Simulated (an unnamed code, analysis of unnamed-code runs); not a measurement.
# Where Sn_Li puts its levels in the gap of LiCl (Fm-3m)

Charge states of Sn_Li in LiCl (Fm-3m), set against the band edges. Model: a cell of 64 host atoms with 1 Li taken out and 1 Sn put in.

Program: the unnamed code. Level of theory: place-levels on r2SCAN runs: charge-transition levels and formation energies with image-charge correction and potential alignment at the atomic sites. Results are calculated unless marked as measured.

## Step 1: Starting point

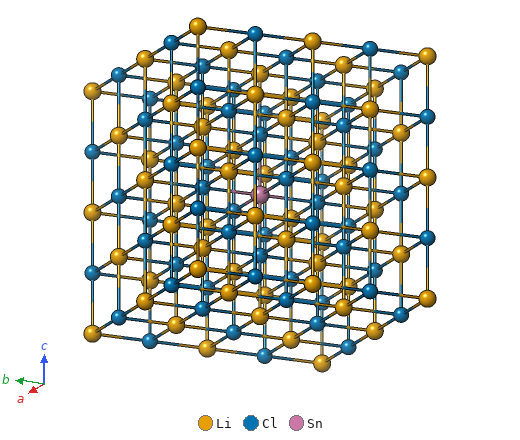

Start, viewed from a free direction; lithium orange, chlorine blue, tin pink. Some periodic images of atoms are drawn too.

The cell holds 64 atoms: 31 Li, 32 Cl and 1 Sn. Its edges and angles: a = 10.224 Å, b = 10.224 Å, c = 10.224 Å, α = 90.0°, β = 90.0°, γ = 90.0°. It derives from LiCl (space group Fm-3m). Nearest the centre at fractional (0.500, 0.500, 0.500): Sn57 at 0.00 Å, Cl31 at 2.56 Å, Cl61 at 2.56 Å, Cl53 at 2.56 Å, Cl63 at 2.56 Å, Cl62 at 2.56 Å, Cl46 at 2.56 Å, Li12 at 3.61 Å.

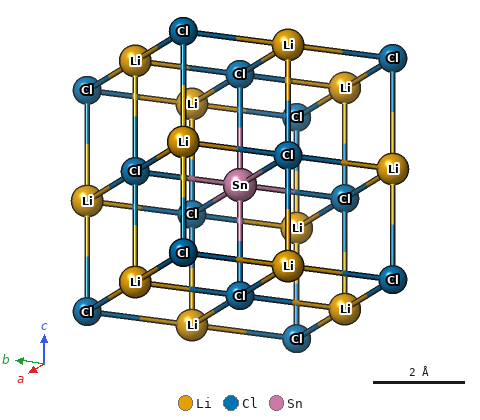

The atoms within 5 Å of the centre.

Structure file:

```xyz
64
Lattice="10.2237 0.0000 0.0000 0.0000 10.2237 0.0000 0.0000 0.0000 10.2237" Properties=species:S:1:pos:R:3 pbc="T T T"
Li    0.0000    0.0000    0.0000
Li    0.0000    2.5559    2.5559
Li    2.5559    0.0000    2.5559
Li    2.5559    2.5559    0.0000
Cl    0.0000    0.0000    2.5559
Cl    0.0000    2.5559    0.0000
Cl    2.5559    0.0000    0.0000
Cl    2.5559    2.5559    2.5559
Li    0.0000    0.0000    5.1118
Li    0.0000    2.5559    7.6678
Li    2.5559    0.0000    7.6678
Li    2.5559    2.5559    5.1118
Cl    0.0000    0.0000    7.6678
Cl    0.0000    2.5559    5.1118
Cl    2.5559    0.0000    5.1118
Cl    2.5559    2.5559    7.6678
Li    0.0000    5.1118    0.0000
Li    0.0000    7.6678    2.5559
Li    2.5559    5.1118    2.5559
Li    2.5559    7.6678    0.0000
Cl    0.0000    5.1118    2.5559
Cl    0.0000    7.6678    0.0000
Cl    2.5559    5.1118    0.0000
Cl    2.5559    7.6678    2.5559
Li    0.0000    5.1118    5.1118
Li    0.0000    7.6678    7.6678
Li    2.5559    5.1118    7.6678
Li    2.5559    7.6678    5.1118
Cl    0.0000    5.1118    7.6678
Cl    0.0000    7.6678    5.1118
Cl    2.5559    5.1118    5.1118
Cl    2.5559    7.6678    7.6678
Li    5.1118    0.0000    0.0000
Li    5.1118    2.5559    2.5559
Li    7.6678    0.0000    2.5559
Li    7.6678    2.5559    0.0000
Cl    5.1118    0.0000    2.5559
Cl    5.1118    2.5559    0.0000
Cl    7.6678    0.0000    0.0000
Cl    7.6678    2.5559    2.5559
Li    5.1118    0.0000    5.1118
Li    5.1118    2.5559    7.6678
Li    7.6678    0.0000    7.6678
Li    7.6678    2.5559    5.1118
Cl    5.1118    0.0000    7.6678
Cl    5.1118    2.5559    5.1118
Cl    7.6678    0.0000    5.1118
Cl    7.6678    2.5559    7.6678
Li    5.1118    5.1118    0.0000
Li    5.1118    7.6678    2.5559
Li    7.6678    5.1118    2.5559
Li    7.6678    7.6678    0.0000
Cl    5.1118    5.1118    2.5559
Cl    5.1118    7.6678    0.0000
Cl    7.6678    5.1118    0.0000
Cl    7.6678    7.6678    2.5559
Sn    5.1118    5.1118    5.1118
Li    5.1118    7.6678    7.6678
Li    7.6678    5.1118    7.6678
Li    7.6678    7.6678    5.1118
Cl    5.1118    5.1118    7.6678
Cl    5.1118    7.6678    5.1118
Cl    7.6678    5.1118    5.1118
Cl    7.6678    7.6678    7.6678
```

Known beforehand: the electronic dielectric constant, 3.15, and the static one, 9.36, computed on the host (DFPT, PBEsol, on the LDA cell), and a cell off the functional's own equilibrium shifts the ionic part.

The cell's shortest repeat is 10.2 Å.

## Step 2: The runs of each charge state

Levels follow from differences of total energies between charge states, each relaxed by itself.

Each atom starts 0.05 Å or so off its site in a random direction: a symmetric start keeps its symmetry, and would miss off-centre moves and Jahn–Teller distortions. Forces are taken at the zone centre alone. The cell holds 1 electron fewer than the neutral one, with a uniform background that keeps it neutral on the whole.

The sampling was tested on the host first: at the k-points planned (1x1x1 Gamma-centred) its energy lies 0.006 eV an atom from the dense-mesh value, under the bound of 0.02 eV set for this test; that bounds the host's error, not the defect's.

One of the inputs; charge, spin and start change from state to state.

qp1.relax_smeared/input.yaml reads:

```yaml
crystal:
  lattice:
    - [5.11184558, 0.0, 0.0]
    - [0.0, 5.11184558, 0.0]
    - [0.0, 0.0, 5.11184558]
  atoms:
    - { symbol: Li, position: [0.0, 0.0, 0.0] }
    - { symbol: Li, position: [0.0, 0.5, 0.5] }
    - { symbol: Li, position: [0.5, 0.0, 0.5] }
    - { symbol: Li, position: [0.5, 0.5, 0.0] }
    - { symbol: Cl, position: [0.0, 0.0, 0.5] }
    - { symbol: Cl, position: [0.0, 0.5, 0.0] }
    - { symbol: Cl, position: [0.5, 0.0, 0.0] }
    - { symbol: Cl, position: [0.5, 0.5, 0.5] }
  supercell: [2, 2, 2]
  defects: [{ substitution: { at: 56, symbol: Sn } }]
total_charge: 1
basis:
  ecutwfc: 500
  xc_grid: 2
hamiltonian:
  xc: r2scan
kpoints:
  mp_grid: { grid: [1, 1, 1] }
scf:
  occupations: { method: fermi_dirac, width: 0.01 }
  max_iter: 100
output:
  forces: true
  charged_corrections: { epsilon: 3.15, static_epsilon: 9.36 }
relax:
  f_tol: 0.01
  max_steps: 80
  random_displacement: { amplitude: 0.05, seed: 5774 }
checkpoint:
  write: "../qp1.relax_smeared.run"
  compress: false
  write_wavefunctions: true
  write_every: 100000
```

Command:

```
$ dft run input.yaml --threads 4 --pin off --max-ram 14131MiB --backend cpu --events-out ev --progress --plain --runs-dir out
```

The run of this state that the levels use, under r2SCAN:

qp1.point/input.yaml reads:

```yaml
crystal:
  checkpoint: "../qp1.relax_smeared.run"
  host: checkpoint
total_charge: 1
basis:
  ecutwfc: 500
  xc_grid: 2
hamiltonian:
  xc: r2scan
kpoints:
  mp_grid: { grid: [1, 1, 1] }
scf:
  occupations: { method: fermi_dirac, width: 0.01 }
  max_iter: 100
output:
  forces: true
  eigenvalues: true
  charged_corrections:
    epsilon: 3.15
    static_epsilon: 9.36
    defect_position: [0.5, 0.5, 0.5]
  eigenstates: { localisation: true }
  populations: true
  band_densities: [{ bands: [v1, v1] }, { bands: [c1, c1] }]
  write_density: true
  write_potential: true
  volumetric_format: npy
checkpoint:
  read: "../qp1.relax_smeared.run"
  write: "../qp1.point.run"
  compress: false
  write_wavefunctions: false
  write_every: 100000
```

Relaxations under r2SCAN at the zone centre alone; times on 4 threads of Arm Neoverse V1, shared host:

```
charge  moment (μB)  occupations    outcome  steps  largest displacement against the far atoms (Å)     time
    +1            0  fermi-dirac  converged      5                                            0.17     61 s
    +2            1  fermi-dirac  converged      5                                            0.20  2.5 min
```

Single points under r2SCAN at the zone centre alone; times on 4 threads of Arm Neoverse V1, shared host:

```
charge  moment (μB)  occupations    outcome   time
    +1            0  fermi-dirac  converged  9.5 s
    +2            1  fermi-dirac  converged   35 s
```

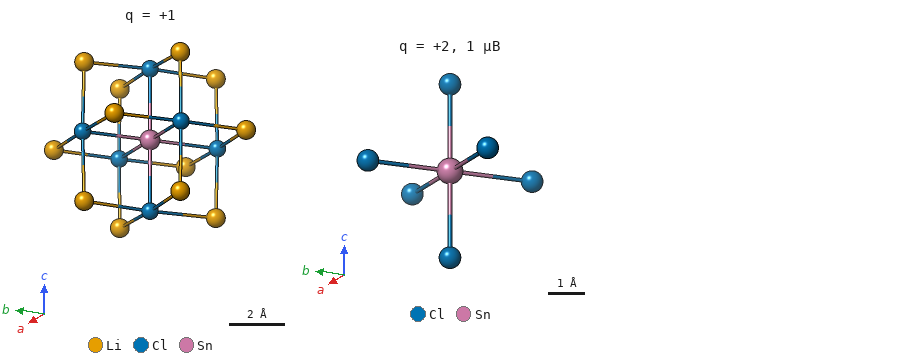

The structures near the centre after relaxation with r2SCAN, by charge.

Distances (Å) from Sn57 to the nearest atoms after relaxation with r2SCAN:

```
charge  moment (μB)       1.       2.       3.       4.       5.       6.
    +1            0  Cl 2.73  Cl 2.73  Cl 2.73  Cl 2.73  Cl 2.73  Cl 2.73
    +2            1  Cl 2.58  Cl 2.58  Cl 2.58  Cl 2.58  Cl 2.58  Cl 2.58
```

## Step 3: Levels against the band edges, r2SCAN

A charged cell interacts with its images and the background, and its potential has another zero than the host's. place-levels removes the first by a point-charge model, screened by the static dielectric constant since the ions have relaxed around the charge, and the second by comparing potentials at atoms far from the defect.

The host is a run of the defect-free crystal in the same cutoffs, grids and k-points, so that basis and sampling errors cancel in part in the differences. Its band edges come from a run of the primitive cell that searches the zone for them. Chemical potentials are energies per atom of Li (bcc) and Sn (alpha-Sn (diamond)), run with the same functional and cutoff.

levels.point.yaml reads:

```yaml
host:
  run: host.point.run
  levels_from: { run: edges.point.run }
states: [qp1.point.run, qp2_M1.point.run]
geometry_from:
  qp1.point.run: qp1.relax_smeared.run
  qp2_M1.point.run: qp2_M1.relax_smeared.run
chemical_potentials:
  Li:
    energy: -205.1324
    dataset: "<sha256 of the dataset>"
  Sn:
    energy: -6038.638927
    dataset: "<sha256 of the dataset>"
epsilon: 3.15
static_epsilon: 9.36
vertical:
  - { from: qp1.point.run, to: qp1.point_neutral.run }
  - { from: qp2_M1.point.run, to: qp2_M1.point_neutral.run }
```

Command:

```
$ dft place-levels levels.point.yaml -- --threads 4 --pin off --max-ram 14131MiB
```

Numbers of over 12 decimals in the logs are rounded to 6 here.

What it wrote:

```text
[... repeated set-up lines and file paths are left out, and long positions are rounded to six places ...]
(+2/+1) 1.240 eV above the valence edge, 6.051 eV under the conduction edge
formation energy of charge +2: -0.121 eV with the Fermi level at the valence edge
formation energy of charge +1: +1.119 eV with the Fermi level at the valence edge
vertical +1 to 0: no energy, since no alignment is typed
  the change from vertical[0].from (qp1.point.run) to vertical[0].to (qp1.point_neutral.run): by its potential at epsilon 3.15 it stands at 0.500 0.500 0.500, with an rms radius of about 1.9 Å (1.1 1.1 1.1 Å across the planes of the cell's vectors); [...]
vertical +2 to 0: no energy, since no alignment is typed
  the change from vertical[1].from (qp2_M1.point.run) to vertical[1].to (qp2_M1.point_neutral.run): by its potential at epsilon 3.15 it stands at 0.500 0.500 0.500, with an rms radius of about 2.6 Å (1.5 1.5 1.5 Å across the planes of the cell's vectors); [...]
  edges by r2scan of host.levels_from (edges.point.run), its mesh sampled to repeats of 32.53 Å (the valence edge -0.008 eV and the conduction edge -0.005 eV from those of the host's own run), gap 7.291 eV; the host is sampled to repeats of 10.22 Å
  the defect's cells are sampled to repeats of 10.22 Å, like sampling
  charge +2: -47205.4761 eV with its correction of +1.415 eV, at epsilon 9.36, aligned at sites: +0.2804 eV, mean over 37 atomic sites at or beyond 5.11 Å from the defect at [0.5000, 0.5000, 0.5000], with +0.000000 for the charge's moments and without [...]
  charge +1: -47202.8179 eV with its correction of +0.530 eV, at epsilon 9.36, aligned at sites: +0.3169 eV, mean over 37 atomic sites at or beyond 5.11 Å from the defect at [0.5000, 0.5000, 0.5000], with +0.000000 for the charge's moments and without [...]
  of states[1] (qp2_M1.point.run): it parts from the run that its charge is read beside by 2 carriers, of which the mean alone is read, by its potential at epsilon 3.15, taken for that of held ions (one typed too small widens it): that is narrow, but one of [...]
  of states[0] (qp1.point.run): its only k-point is the zone centre, where a defect's energies can be off by tenths of an eV or more: see "From the zone centre to a mesh" in the quickstart
  of vertical[0].from (qp1.point.run): its only k-point is the zone centre, where a defect's energies can be off by tenths of an eV or more: see "From the zone centre to a mesh" in the quickstart
  of vertical[0].to (qp1.point_neutral.run): its only k-point is the zone centre, where a defect's energies can be off by tenths of an eV or more: see "From the zone centre to a mesh" in the quickstart; stability_check_not_made
  of vertical[1].from (qp2_M1.point.run): its only k-point is the zone centre, where a defect's energies can be off by tenths of an eV or more: see "From the zone centre to a mesh" in the quickstart; stability_check_not_made; [...]
  of vertical[1].to (qp2_M1.point_neutral.run): its only k-point is the zone centre, where a defect's energies can be off by tenths of an eV or more: see "From the zone centre to a mesh" in the quickstart; [...]
```

Elapsed: 0.34 s, on 4 threads of Arm Neoverse V1, shared host.

Levels between the charges placed, in eV above the valence top:

```
        gap (eV)  (+2/+1)
r2SCAN      7.29     1.24
```

Corrections by state:

```
charge  moment (μB)  image terms and alignment (eV)  band filling (eV)  ε used  over the lowest of its charge, as the program ranks them, band filling apart (eV)
    +2          1.0                           1.415                  -    9.36                                                                              0.000
    +1          0.0                           0.530                  -    9.36                                                                              0.000
```

The charged structures listed were also run neutral, and place-levels reads from each pair, by the potential or the spins, how wide the charge is by which they differ; that can be the carrier of either run.

```
charge  rms radius (Å)  spread where it is widest against the cell (Å)  wide from (Å)  reading
    +2             2.6                                            1.53           1.77   narrow
    +1             1.9                                            1.12           1.77   narrow
```

The neutral runs of these pairs need not share the spin of the lowest neutral state, and very wide values only mean spread over the cell.

From the program's caveats on the states, each cut to its opening words:

- charge +2 (1 μB): it parts from the run that its charge is read beside by 2 carriers, of which the mean alone is read, by its potential at epsilon 3.15, taken for that of held [...]
- charge +2 (1 μB), +1: its only k-point is the zone centre, where a defect's energies can be off by tenths of an eV or more
- charge +2 (1 μB): flagged: stability check not made

The host's formation energy from the elements is -2.072 eV per atom; it sets how far the chemical potentials can move.

Limit set by the element alone; other compounds of these elements are not counted. Chemical potentials from the elements' reference states: Cl 0.00 eV, Li -4.14 eV, Sn 0.00 eV. Formation energy by charge state (Cl-rich; gap 7.29 eV):

```
charge  at valence top (eV)  at conduction bottom (eV)  correction included (eV)
    +2                -4.26                      10.32                      1.41
    +1                -3.02                       4.27                      0.53
```

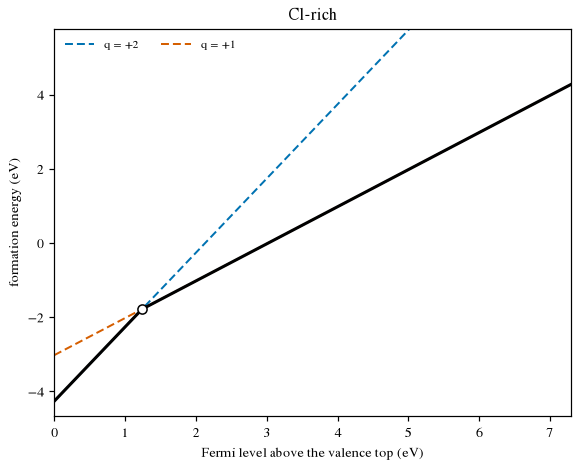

Formation energy against Fermi level; the thick line follows the lowest charge state and circles mark the transition levels.

Limit set by the element alone; other compounds of these elements are not counted. Chemical potentials from the elements' reference states: Li 0.00 eV, Cl -4.14 eV, Sn 0.00 eV. Formation energy by charge state (Li-rich; gap 7.29 eV):

```
charge  at valence top (eV)  at conduction bottom (eV)  correction included (eV)
    +2                -0.12                      14.46                      1.41
    +1                 1.12                       8.41                      0.53
```

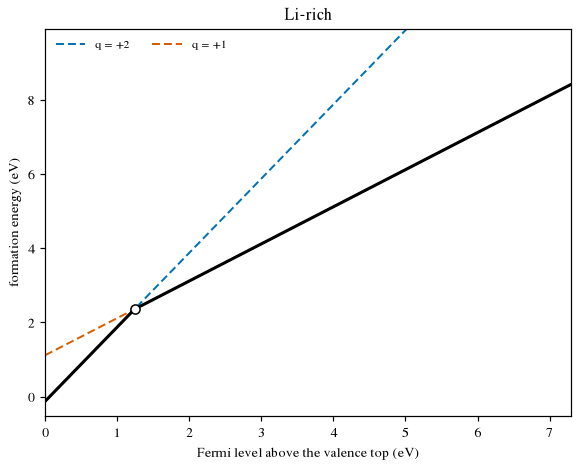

Formation energy against Fermi level; the thick line follows the lowest charge state and circles mark the transition levels.

Charge transition levels, in eV, zero at the valence-band top of the host:

```
       conduction bottom  valence top
Sn_Li               7.29         0.00
```

```
         level  energy (eV)
Sn_Li  (+2/+1)         1.24
```

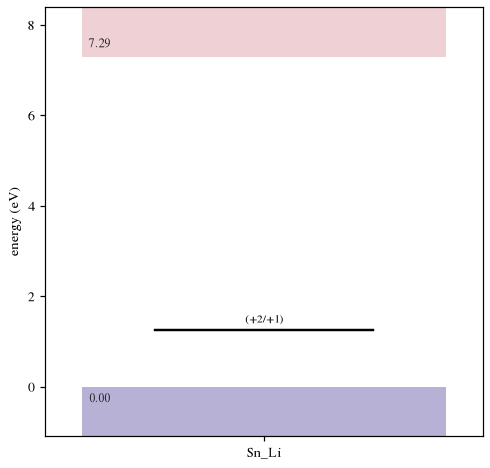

Charge transition levels. Shaded: valence and conduction bands.

## Step 4: Summary of results

```yaml
gap_of_the_host: 7.29 eV (r2SCAN)
level_plus_2_plus_1: 1.24 eV above the valence top
lowest_of_the_charges_placed_just_above_the_valence_top_0p02_ev: +2
lowest_of_the_charges_placed_just_below_the_conduction_bottom_0p02_ev: +1
lowest_formation_energy_at_mid_gap_of_the_charges_run_cl_rich: 0.62 eV
lowest_formation_energy_at_mid_gap_of_the_charges_run_li_rich: 4.76 eV
```

What this shows: Of the charges placed (+1 and +2), the lowest changes at 1.24 eV (+2/+1) above the valence top, in a gap of 7.29 eV. Charges above +2 and below +1 were not placed, so these runs say nothing of levels that involve them. States placed: +2 at 1 μB; +1 at 0 μB. Other spin states or structures, where not listed, weren't placed. Sn is taken at its element; compounds, which aren't counted here, bound the chemical potentials and would shift these formation energies. Limits: sampling at the zone centre alone can move energies of charged and open-shell states by tenths of an eV or more in cells of this size; r2SCAN makes the gap too small and tends to spread out bound carriers; where a gas molecule sets a chemical potential or the host's formation energy, its binding is uncorrected; spin–orbit coupling, which can matter with heavy atoms, is left out.

[Logs are printed without paths, hosts, clocks, repeated set-up lines and the standing remarks that a program may print on its own settings, such as how far it seeks lower states.]

[Hosts, paths, dates, database ids (printed as entryN), source tags and the programs' standing remarks are cut or masked in the printed files.]

[Where a table of states has a column of steps, it counts the stored structures, which are thinned; the runs took as many ionic steps or more.]

[A defect's name tells the site on which it was built; relaxed atoms can leave that site.]

[For some hosts the program warned that the k-mesh of the response run may be too coarse for force constants and the static dielectric constant; such warnings are not shown here.]
